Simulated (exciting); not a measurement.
Two BSE runs for the O K edge of BaTiO3, space group Pm-3m. Run A: exciting, all-electron LAPW+lo, LDA, exchange and screened direct term (singlet BSE), 4×4×4 shifted k points, 41 conduction bands, |G+q| up to 3 bohr⁻¹, full RPA screening with nempty = 65, Lorentzian half width 0.45 eV. Run B differs in one setting: k mesh, kernel cutoff, basis, band set, screening or width.

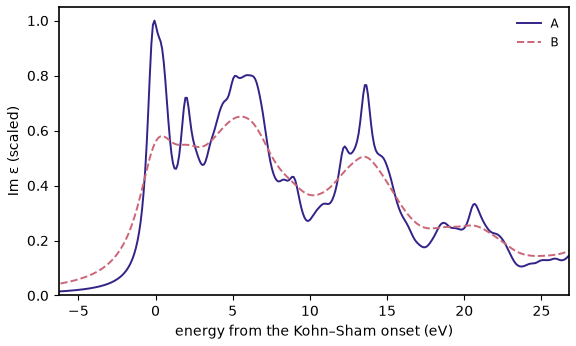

Energy from the Kohn–Sham onset, core level to the lowest empty state found on the meshes used; one zero for both, scaled to A's maximum.

Q: Which is the likeliest?

The half width (eV) from 0.45 to 1.35. The spectrum differs from run A by 23 % r.m.s. The highest maximum lies at 5.5 eV (0.65), against -0.1 eV (1.00). Only the width of each line changes; the area stays. A table step wider than the lines misses their tops. Other settings could leave a like mark; this is the change that was made.

Measured cost of this study's runs, whether or not they are used above (exciting, LDA, LAPW, BaTiO3, 5 atoms, k-mesh 4×4×4), on shared hosts:

| run | empty bands | hardware | runs | wall time |
| --- | --- | --- | --- | --- |
| SCF | – | 2 MPI ranks of Arm Neoverse V1 | 2 | 87 to 90 s each |
| core-level BSE | 41 | 2 MPI ranks of Arm Neoverse V1 | 1 | 47 min |
| core-level BSE, from stored matrix elements | 41 | 2 threads of Arm Neoverse V1 | 1 | 1.9 min |

Each time is that of one step. Some steps read the files of earlier runs, which need not all be listed here.

[Hosts, paths, dates, database ids (printed as entryN), source tags and the programs' standing remarks are cut or masked in the printed files.]
